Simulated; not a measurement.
Geometry relaxation, with input and output: WS2 (part 1 of 4)

- system: WS2 (slab, 30 atoms in the cell)
- method: DFT PBEsol, scalar-relativistic, plane waves, PAW, no spin polarisation

The structure derives from an entry of the Crystallography Open Database. It belongs to a series of runs on one base structure; here: (1 0 1) slab, atoms relaxed.

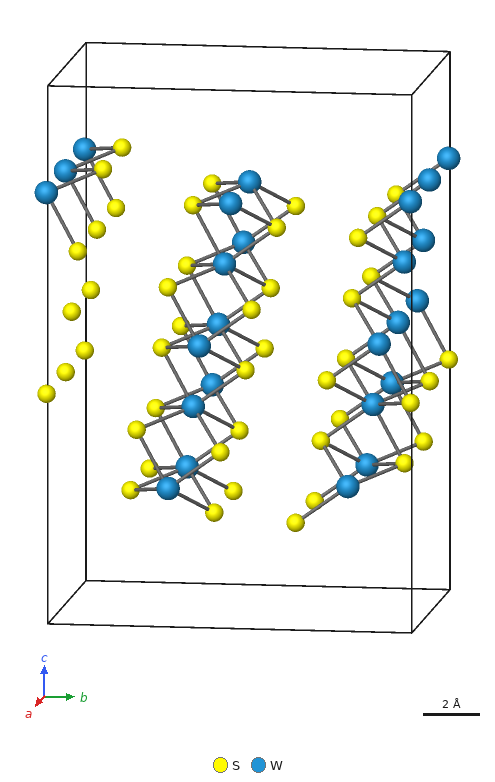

Fig. 1: The starting structure (ball-and-stick view of the 2 × 1 repeat of the cell, with the vacuum cut short, seen slightly off an axis). An atom can appear more than once, as a periodic image.

**Results in brief**

```json
{"quantity": "outcome", "value": "converged"}
{"quantity": "electrons treated", "value": "260"}
{"quantity": "free energy", "value": "−120281.3673 eV"}
{"quantity": "work function, top face", "value": "4.84 eV"}
{"quantity": "work function, bottom face", "value": "5.81 eV"}
{"quantity": "Fermi energy", "value": "2.572 eV"}
{"quantity": "gap on the k-point mesh", "value": "none (metallic)"}
{"quantity": "final volume", "value": "1138.43 Å³"}
{"quantity": "work function (upper face)", "value": "4.84 eV"}
{"quantity": "largest force (length of the vector) at the end", "value": "0.018 eV/Å"}
{"quantity": "hardware", "value": "4 threads of Intel Xeon @ 2.50GHz (Skylake/Cascade Lake), 32 GiB of memory available, shared host"}
{"quantity": "wall time", "value": "15 min (CPU time 59 min)"}
{"quantity": "peak memory", "value": "4.1 GiB"}
```

**Notes**

The electronic state found may not be the lowest one. Notes on the run: the k-point mesh lowers the symmetry that the run can use; the exchange-correlation potential is rough where the density is thin. Spin–orbit coupling is left out, which matters for W.

**Input file**
```yaml
crystal:
  lattice:
    - [3.1461313721, 0.0, 0.0]
    - [-1.5730656861, 12.9808956958, 0.0]
    - [0.0, 0.0, 27.8756880144]
  atoms:
    - { symbol: S, position: [0.207898439, 0.4157968781, 0.2690516552] }
    - { symbol: S, position: [0.8361576204, 0.6723152408, 0.2767307768] }
    - { symbol: S, position: [0.0898289587, 0.1796579174, 0.2926582489] }
    - { symbol: W, position: [0.6562063754, 0.3124127509, 0.3127098961] }
    - { symbol: W, position: [0.9098777137, 0.8197554275, 0.3286373682] }
    - { symbol: S, position: [0.4762551305, 0.952510261, 0.3486890155] }
    - { symbol: S, position: [0.7299264688, 0.4598529376, 0.3646164875] }
    - { symbol: S, position: [0.3581856501, 0.7163713003, 0.3722956092] }
    - { symbol: S, position: [0.6118569884, 0.2237139768, 0.3882230812] }
    - { symbol: W, position: [0.1782344052, 0.3564688104, 0.4082747285] }
    - { symbol: W, position: [0.4319057435, 0.8638114869, 0.4242022005] }
    - { symbol: S, position: [0.9982831602, 0.9965663204, 0.4442538478] }
    - { symbol: S, position: [0.2519544985, 0.503908997, 0.4601813199] }
    - { symbol: S, position: [0.8802136799, 0.7604273597, 0.4678604415] }
    - { symbol: S, position: [0.1338850181, 0.2677700363, 0.4837879135] }
    - { symbol: W, position: [0.7002624349, 0.4005248698, 0.5038395608] }
    - { symbol: W, position: [0.9539337732, 0.9078675464, 0.5197670329] }
    - { symbol: S, position: [0.5203111899, 0.0406223799, 0.5398186801] }
    - { symbol: S, position: [0.7739825282, 0.5479650565, 0.5557461522] }
    - { symbol: S, position: [0.4022417096, 0.8044834192, 0.5634252738] }
    - { symbol: S, position: [0.6559130479, 0.3118260958, 0.5793527459] }
    - { symbol: W, position: [0.2222904646, 0.4445809293, 0.5994043931] }
    - { symbol: W, position: [0.4759618029, 0.9519236058, 0.6153318652] }
    - { symbol: S, position: [0.0423392197, 0.0846784393, 0.6353835125] }
    - { symbol: S, position: [0.296010558, 0.5920211159, 0.6513109845] }
    - { symbol: S, position: [0.9242697393, 0.8485394786, 0.6589901062] }
    - { symbol: S, position: [0.1779410776, 0.3558821552, 0.6749175782] }
    - { symbol: W, position: [0.7443184944, 0.4886369887, 0.6949692255] }
    - { symbol: W, position: [0.9979898326, 0.9959796653, 0.7108966975] }
    - { symbol: S, position: [0.5643672494, 0.1287344988, 0.7309483448] }
basis:
  ecutwfc: 420
kpoints:
  mp_grid: { grid: [9, 2, 1] }
hamiltonian:
  xc: pbesol
scf:
  occupations: { method: gaussian, width: 0.05 }
output:
  forces: true
  eigenvalues: true
  write_density: true
  write_potential: true
  elf: true
  volumetric_format: npy
relax:
  adjacent_minimum: "off"
  f_tol: 0.02
  max_steps: 60
efield:
  axis: 3
  dipole_correction: true
  ramp_width: 0.04
```

Command:
```bash
dft run input.yaml --threads 4 --pin off --max-ram 10240MiB --backend cpu --events-out ev --progress --plain --runs-dir out
```

**Log**
```
Warning: crystal.symmetry: narrowed to the stabiliser of the k-point mesh — unitary ops 2 → 1; excluded 1 operation that carries a point of the 9×2×1 mesh (shift [0, 0, 0]) off the mesh (the run samples exactly the mesh kpoints.mp_grid names, as under crystal.symmetry.detect: false, and its converged state has the mesh's symmetry, not the crystal's; ε∞, the Born charges and the force constants of a linear response (`dielectric:` by the response, `phonons.method: dfpt`) are averaged over those of the crystal's operations that the state keeps within a tolerance, where `mesh_tensors`, `unaveraged_element` or `gamma_mean_max_change_ev_ang2` stands beside them; a row that `dielectric.field_direction` solves alone is averaged likewise, with nothing beside; a Γ-centred mesh of equal divisions is mapped onto itself by every operation and keeps the whole group, as does a half-shifted one under kpoints.further_shifts: images)
Engine: dft, x86_64-unknown-linux-gnu
Pseudopotentials: kind: paw
Pseudopotential: S, paw, valence charge 6, recommended cutoff 420 eV (normal), S.paw
Pseudopotential: W, paw, valence charge 14, recommended cutoff 420 eV (normal), W.paw
Functional definition: PBEsol
  exchange = pbesol_x
  correlation = pbesol_c
Crystal: 30 atoms, lattice volume = 1138.432 Å³
Basis set: ecut = 420 eV, 22303 PW (Γ), exchange–correlation on 48×180×384 points (8 copies of the dense FFT grid, shifted against one another)
Bands: 160, of which v1, the nominal top of the filled ones, is band 130 counted from 1 (129 counted from 0)
Symmetry: 1 space group operations
k-points: 10 of 18 (time reversal used)
Non-local potential: S, projectors of the file, l = 0: 2, l = 1: 2, l = 2: 2
Non-local potential: W, projectors of the file, l = 0: 3, l = 1: 2, l = 2: 2, l = 3: 1
PAW form: soft (Blöchl's): semilocal exchange-correlation on the pseudo side does not see the compensation charge
PAW frozen core: S, regenerated for the run's functional, and the local potential with it (the file was generated under x = pbe(κ = 0.804, μ = 0.2195149727645171), c = pbe(β = 0.06672455060314922))
PAW frozen core: W, regenerated for the run's functional, and the local potential with it (the file was generated under x = pbe(κ = 0.804, μ = 0.2195149727645171), c = pbe(β = 0.06672455060314922))
PAW one-centre angular grid: S, 110 points (default); XC on 64 Gauss nodes
PAW one-centre angular grid: W, 590 points (default); XC on 64 Gauss nodes
Initial density: superposition of atomic densities (neutral atoms: chi_scale 0, normalization atom), corrected by the library's trained network
Initial wavefunctions: pseudopotential atomic-orbital guess
Functional: x = pbesol(κ = 0.804, μ = 0.12345679012345678), c = pbesol(β = 0.046)
SCF iter   1: F=—  HF=-120279.047061 eV  |F-HF|=—  |Δ(HF+E_count)|=         —  Δρ=8.11e-3  dr2=3.92e0  ethr=1.77e-3  p=0.290 e·Å  D=4.61e-2 V/Å  ΔV_dip=-1.28 eV  dr2_dipole=6.88e-1  V_vac-E_F(+/−)=4.62/5.90 eV  ⟨swp⟩=7.6  Hψ=6968  notcnv=0  defer=94
efield: sawtooth ramp at fractional position 0.9800 (placed from the atoms, in the widest stretch of the axis that holds none; the zero of the levels goes with the place), width 0.0400; the density the first Hamiltonian is built on has a dipole p = 0.290 e·Å; the dipole correction subtracts the counter field D = 4.61e-2 V/Å, which shifts the + side's vacuum level by -1.28 eV against the − side's; the planar-averaged density in the ramp window peaks in size at 3.5e-5 e/Å³
preconditioner: auto → LDOS  [insulator: Δε(μ)=0.082 eV  Ē_g=7.799 eV  σ=0.050 eV  W_gap=0.71  n_scr=162 (ndim 8)  ℏωp=14.8 eV  f_vac=0.473  D(μ)=11.20/eV (n_scr^D=50)  ε∞_Penn≈4.6  β→1.0]
SCF iter   2: F=—  HF=-120280.469712 eV  |F-HF|=—  |Δ(HF+E_count)|=    1.42e0  Δρ=1.77e-2  dr2=2.64e1  ethr=1.51e-3  p=0.296 e·Å  D=4.70e-2 V/Å  ΔV_dip=-1.31 eV  dr2_dipole=5.23e0  V_vac-E_F(+/−)=4.65/5.96 eV  ⟨swp⟩=3.0  Hψ=2655  notcnv=0  defer=243  recentre
SCF iter   3: F=—  HF=-120278.859299 eV  |F-HF|=—  |Δ(HF+E_count)|=    1.61e0  Δρ=3.39e-3  dr2=6.48e-1  ethr=1.51e-3  p=0.303 e·Å  D=4.82e-2 V/Å  ΔV_dip=-1.34 eV  dr2_dipole=1.22e-1  V_vac-E_F(+/−)=4.64/5.98 eV  ⟨swp⟩=3.0  Hψ=2151  notcnv=0  defer=243
SCF iter   4: F=—  HF=-120278.841451 eV  |F-HF|=—  |Δ(HF+E_count)|=   1.78e-2  Δρ=1.82e-3  dr2=3.37e-1  ethr=2.49e-4  p=0.310 e·Å  D=4.93e-2 V/Å  ΔV_dip=-1.37 eV  dr2_dipole=1.04e-1  V_vac-E_F(+/−)=4.67/6.04 eV  ⟨swp⟩=2.1  Hψ=1968  notcnv=0  defer=246
SCF iter   5: F=—  HF=-120278.835898 eV  |F-HF|=—  |Δ(HF+E_count)|=   5.55e-3  Δρ=9.96e-4  dr2=7.18e-2  ethr=1.30e-4  p=0.313 e·Å  D=4.98e-2 V/Å  ΔV_dip=-1.39 eV  dr2_dipole=1.15e-2  V_vac-E_F(+/−)=4.66/6.05 eV  ⟨swp⟩=1.8  Hψ=1941  notcnv=0  defer=246
SCF iter   6: F=—  HF=-120278.832854 eV  |F-HF|=—  |Δ(HF+E_count)|=   3.04e-3  Δρ=3.69e-4  dr2=6.65e-3  ethr=2.76e-5  p=0.316 e·Å  D=5.02e-2 V/Å  ΔV_dip=-1.40 eV  dr2_dipole=1.30e-3  V_vac-E_F(+/−)=4.67/6.07 eV  ⟨swp⟩=1.9  Hψ=1731  notcnv=0  defer=246
SCF iter   7: F=—  HF=-120278.833480 eV  |F-HF|=—  |Δ(HF+E_count)|=   6.26e-4  Δρ=2.48e-4  dr2=3.02e-3  ethr=2.56e-6  p=0.316 e·Å  D=5.03e-2 V/Å  ΔV_dip=-1.40 eV  dr2_dipole=5.21e-4  V_vac-E_F(+/−)=4.67/6.07 eV  ⟨swp⟩=2.0  Hψ=2073  notcnv=0  defer=246
SCF iter   8: F=—  HF=-120278.833470 eV  |F-HF|=—  |Δ(HF+E_count)|=   1.02e-5  Δρ=1.61e-4  dr2=1.24e-3  ethr=1.16e-6  p=0.316 e·Å  D=5.02e-2 V/Å  ΔV_dip=-1.40 eV  dr2_dipole=3.93e-6  V_vac-E_F(+/−)=4.67/6.07 eV  ⟨swp⟩=2.0  Hψ=1896  notcnv=0  defer=246
SCF iter   9: F=—  HF=-120278.833451 eV  |F-HF|=—  |Δ(HF+E_count)|=   1.89e-5  Δρ=9.69e-5  dr2=6.77e-4  ethr=4.78e-7  p=0.316 e·Å  D=5.02e-2 V/Å  ΔV_dip=-1.40 eV  dr2_dipole=9.06e-5  V_vac-E_F(+/−)=4.67/6.07 eV  ⟨swp⟩=2.0  Hψ=1651  notcnv=0  defer=246
SCF iter  10: F=—  HF=-120278.833438 eV  |F-HF|=—  |Δ(HF+E_count)|=   1.31e-5  Δρ=5.54e-5  dr2=2.42e-4  ethr=2.61e-7  p=0.316 e·Å  D=5.03e-2 V/Å  ΔV_dip=-1.40 eV  dr2_dipole=3.44e-5  V_vac-E_F(+/−)=4.68/6.08 eV  ⟨swp⟩=2.0  Hψ=1546  notcnv=0  defer=246
SCF iter  11: F=—  HF=-120278.833432 eV  |F-HF|=—  |Δ(HF+E_count)|=   5.74e-6  Δρ=3.87e-5  dr2=9.66e-5  ethr=9.31e-8  p=0.316 e·Å  D=5.03e-2 V/Å  ΔV_dip=-1.40 eV  dr2_dipole=1.38e-5  V_vac-E_F(+/−)=4.68/6.08 eV  ⟨swp⟩=2.0  Hψ=1771  notcnv=0  defer=246
SCF iter  12: F=—  HF=-120278.833429 eV  |F-HF|=—  |Δ(HF+E_count)|=   3.01e-6  Δρ=2.32e-5  dr2=2.96e-5  ethr=3.71e-8  p=0.316 e·Å  D=5.02e-2 V/Å  ΔV_dip=-1.40 eV  dr2_dipole=4.42e-6  V_vac-E_F(+/−)=4.68/6.08 eV  ⟨swp⟩=2.0  Hψ=1888  notcnv=0  defer=246
SCF iter  13: F=—  HF=-120278.833428 eV  |F-HF|=—  |Δ(HF+E_count)|=   5.88e-7  Δρ=1.59e-5  dr2=1.17e-5  ethr=1.14e-8  p=0.316 e·Å  D=5.03e-2 V/Å  ΔV_dip=-1.40 eV  dr2_dipole=2.11e-7  V_vac-E_F(+/−)=4.68/6.08 eV  ⟨swp⟩=2.0  Hψ=1953  notcnv=0  defer=246
SCF iter  14: F=-120278.833425 eV  HF=-120278.833428 eV  |F-HF|=2.99e-6  |Δ(HF+E_count)|=   2.09e-7  Δρ=9.06e-6  dr2=3.98e-6  ethr=3.85e-9  p=0.316 e·Å  D=5.03e-2 V/Å  ΔV_dip=-1.40 eV  dr2_dipole=1.42e-7  V_vac-E_F(+/−)=4.68/6.08 eV  ⟨swp⟩=24.9  Hψ=17124  notcnv=0
SCF 1 converged in 14 iterations: F = -120278.833425 eV  dr2 = 3.98e-6
  greatest PAW one-centre occupation: 1.000 electrons in one spin orbital (limit 2), on the W atom at site 3 (counted from 0), in its partial waves of l = 0
relax step   1: F+E_penalty+E_count = -120278.83342525 eV  Δ(F+E_penalty+E_count) = +0.000e0 eV  max|allowed force component| = 3.253e0 eV/Å  Δτ_max = 0.0000 Å  (14 SCF iters, dr2 threshold 1.00e-5 eV, accepted)
Initial density: handed on by an earlier stage of this run
Initial wavefunctions: those handed on with the density
iter 1 solved again at ethr=4.60e-4 eV; its pass at ethr=3.10e-3 eV (dr2=1.20e0 eV) is discarded
SCF iter   1: F=—  HF=-120280.527966 eV  |F-HF|=—  |Δ(HF+E_count)|=         —  Δρ=7.73e-3  dr2=1.24e0  ethr=4.60e-4  p=0.316 e·Å  D=5.03e-2 V/Å  ΔV_dip=-1.40 eV  dr2_dipole=7.13e-3  V_vac-E_F(+/−)=4.61/6.01 eV  ⟨swp⟩=2.0  Hψ=5925  notcnv=0  defer=218
efield: sawtooth ramp at fractional position 0.9800 (handed on by an earlier solve), width 0.0400; the density the first Hamiltonian is built on has a dipole p = 0.316 e·Å; the dipole correction subtracts the counter field D = 5.03e-2 V/Å, which shifts the + side's vacuum level by -1.40 eV against the − side's; the planar-averaged density in the ramp window peaks in size at 4.1e-7 e/Å³
preconditioner: auto → LDOS  [metal: Δε(μ)=0.028 eV  Ē_g=7.968 eV  σ=0.050 eV  W_gap=0.31  n_scr=162 (ndim 8)  ℏωp=14.8 eV  f_vac=0.475  D(μ)=14.85/eV (n_scr^D=70)  β→1.0]
SCF iter   2: F=—  HF=-120280.679918 eV  |F-HF|=—  |Δ(HF+E_count)|=   1.52e-1  Δρ=9.68e-3  dr2=8.68e0  ethr=4.60e-4  p=0.273 e·Å  D=4.33e-2 V/Å  ΔV_dip=-1.21 eV  dr2_dipole=6.65e-1  V_vac-E_F(+/−)=4.69/5.90 eV  ⟨swp⟩=3.5  Hψ=2708  notcnv=0  defer=225  recentre
SCF iter   3: F=—  HF=-120280.419028 eV  |F-HF|=—  |Δ(HF+E_count)|=   2.61e-1  Δρ=3.51e-3  dr2=4.32e-1  ethr=4.60e-4  p=0.305 e·Å  D=4.84e-2 V/Å  ΔV_dip=-1.35 eV  dr2_dipole=1.56e-4  V_vac-E_F(+/−)=4.63/5.98 eV  ⟨swp⟩=3.0  Hψ=2662  notcnv=0  defer=219
SCF iter   4: F=—  HF=-120280.402120 eV  |F-HF|=—  |Δ(HF+E_count)|=   1.69e-2  Δρ=1.46e-3  dr2=1.80e-1  ethr=1.66e-4  p=0.283 e·Å  D=4.50e-2 V/Å  ΔV_dip=-1.25 eV  dr2_dipole=8.98e-2  V_vac-E_F(+/−)=4.73/5.99 eV  ⟨swp⟩=2.2  Hψ=1794  notcnv=0  defer=232
SCF iter   5: F=—  HF=-120280.394876 eV  |F-HF|=—  |Δ(HF+E_count)|=   7.24e-3  Δρ=6.37e-4  dr2=3.19e-2  ethr=6.91e-5  p=0.284 e·Å  D=4.52e-2 V/Å  ΔV_dip=-1.26 eV  dr2_dipole=3.20e-5  V_vac-E_F(+/−)=4.71/5.97 eV  ⟨swp⟩=2.0  Hψ=1996  notcnv=0  defer=232
SCF iter   6: F=—  HF=-120280.394705 eV  |F-HF|=—  |Δ(HF+E_count)|=   1.71e-4  Δρ=3.31e-4  dr2=7.07e-3  ethr=1.23e-5  p=0.281 e·Å  D=4.46e-2 V/Å  ΔV_dip=-1.24 eV  dr2_dipole=3.17e-3  V_vac-E_F(+/−)=4.74/5.98 eV  ⟨swp⟩=2.0  Hψ=2247  notcnv=0  defer=230
SCF iter   7: F=—  HF=-120280.394486 eV  |F-HF|=—  |Δ(HF+E_count)|=   2.19e-4  Δρ=2.11e-4  dr2=3.67e-3  ethr=2.72e-6  p=0.279 e·Å  D=4.43e-2 V/Å  ΔV_dip=-1.23 eV  dr2_dipole=1.65e-3  V_vac-E_F(+/−)=4.75/5.98 eV  ⟨swp⟩=2.0  Hψ=2165  notcnv=0  defer=230
SCF iter   8: F=—  HF=-120280.394437 eV  |F-HF|=—  |Δ(HF+E_count)|=   4.89e-5  Δρ=1.42e-4  dr2=1.38e-3  ethr=1.41e-6  p=0.278 e·Å  D=4.42e-2 V/Å  ΔV_dip=-1.23 eV  dr2_dipole=4.03e-4  V_vac-E_F(+/−)=4.75/5.98 eV  ⟨swp⟩=2.0  Hψ=1942  notcnv=0  defer=230
SCF iter   9: F=—  HF=-120280.394423 eV  |F-HF|=—  |Δ(HF+E_count)|=   1.37e-5  Δρ=7.50e-5  dr2=2.89e-4  ethr=5.30e-7  p=0.277 e·Å  D=4.41e-2 V/Å  ΔV_dip=-1.23 eV  dr2_dipole=2.88e-5  V_vac-E_F(+/−)=4.75/5.98 eV  ⟨swp⟩=2.0  Hψ=1429  notcnv=0  defer=230
SCF iter  10: F=—  HF=-120280.394421 eV  |F-HF|=—  |Δ(HF+E_count)|=   2.00e-6  Δρ=5.80e-5  dr2=1.47e-4  ethr=1.11e-7  p=0.278 e·Å  D=4.41e-2 V/Å  ΔV_dip=-1.23 eV  dr2_dipole=9.93e-6  V_vac-E_F(+/−)=4.75/5.98 eV  ⟨swp⟩=2.0  Hψ=1711  notcnv=0  defer=230
SCF iter  11: F=-120280.394343 eV  HF=-120280.394415 eV  |F-HF|=7.16e-5  |Δ(HF+E_count)|=   6.84e-6  Δρ=4.30e-5  dr2=7.64e-5  ethr=3.85e-8  p=0.278 e·Å  D=4.41e-2 V/Å  ΔV_dip=-1.23 eV  dr2_dipole=4.23e-6  V_vac-E_F(+/−)=4.75/5.98 eV  ⟨swp⟩=24.6  Hψ=18413  notcnv=0
SCF 2 converged in 11 iterations: F = -120280.394343 eV  dr2 = 7.64e-5
[... from here on the iterations of each SCF are left out, up to the last one ...]
relax step   2: F+E_penalty+E_count = -120280.39434309 eV  Δ(F+E_penalty+E_count) = -1.561e0 eV  max|allowed force component| = 1.538e0 eV/Å  Δτ_max = 0.1948 Å  (11 SCF iters, dr2 threshold 1.00e-4 eV, accepted)
[... from here on the SCF iterations and repeated set-up lines of each step are left out, up to the last step ...]
SCF 3 converged in 10 iterations: F = -120280.899652 eV  dr2 = 4.49e-5
relax step   3: F+E_penalty+E_count = -120280.89965183 eV  Δ(F+E_penalty+E_count) = -5.053e-1 eV  max|allowed force component| = 8.410e-1 eV/Å  Δτ_max = 0.1949 Å  (10 SCF iters, dr2 threshold 1.00e-4 eV, accepted)
SCF 4 converged in 11 iterations: F = -120281.217778 eV  dr2 = 3.71e-5
relax step   4: F+E_penalty+E_count = -120281.21777831 eV  Δ(F+E_penalty+E_count) = -3.181e-1 eV  max|allowed force component| = 3.475e-1 eV/Å  Δτ_max = 0.2000 Å  (11 SCF iters, dr2 threshold 1.00e-4 eV, accepted)
SCF 5 converged in 10 iterations: F = -120281.295867 eV  dr2 = 9.86e-6
relax step   5: F+E_penalty+E_count = -120281.29586657 eV  Δ(F+E_penalty+E_count) = -7.809e-2 eV  max|allowed force component| = 3.099e-1 eV/Å  Δτ_max = 0.1963 Å  (10 SCF iters, dr2 threshold 2.06e-5 eV, accepted)
SCF 6 converged in 9 iterations: F = -120281.323101 eV  dr2 = 7.06e-6
relax step   6: F+E_penalty+E_count = -120281.32310070 eV  Δ(F+E_penalty+E_count) = -2.723e-2 eV  max|allowed force component| = 1.770e-1 eV/Å  Δτ_max = 0.1914 Å  (9 SCF iters, dr2 threshold 1.64e-5 eV, accepted)
SCF 7 converged in 9 iterations: F = -120281.344601 eV  dr2 = 7.91e-6
relax step   7: F+E_penalty+E_count = -120281.34460124 eV  Δ(F+E_penalty+E_count) = -2.150e-2 eV  max|allowed force component| = 6.102e-2 eV/Å  Δτ_max = 0.2000 Å  (9 SCF iters, dr2 threshold 1.02e-5 eV, accepted)
SCF 8 converged in 13 iterations: F = -120281.356836 eV  dr2 = 4.25e-7
relax step   8: F+E_penalty+E_count = -120281.35683559 eV  Δ(F+E_penalty+E_count) = -1.223e-2 eV  max|allowed force component| = 7.095e-2 eV/Å  Δτ_max = 0.1950 Å  (13 SCF iters, dr2 threshold 4.43e-7 eV, accepted)
SCF 9 converged in 14 iterations: F = -120281.362201 eV  dr2 = 2.65e-7
relax step   9: F+E_penalty+E_count = -120281.36220097 eV  Δ(F+E_penalty+E_count) = -5.365e-3 eV  max|allowed force component| = 1.365e-1 eV/Å  Δτ_max = 0.1952 Å  (14 SCF iters, dr2 threshold 5.98e-7 eV, accepted)
SCF 10 converged in 11 iterations: F = -120281.364974 eV  dr2 = 9.50e-6
relax step  10: F+E_penalty+E_count = -120281.36497435 eV  Δ(F+E_penalty+E_count) = -2.773e-3 eV  max|allowed force component| = 7.551e-2 eV/Å  Δτ_max = 0.1023 Å  (11 SCF iters, dr2 threshold 1.86e-5 eV, accepted)
SCF 11 converged in 9 iterations: F = -120281.366585 eV  dr2 = 1.15e-6
```
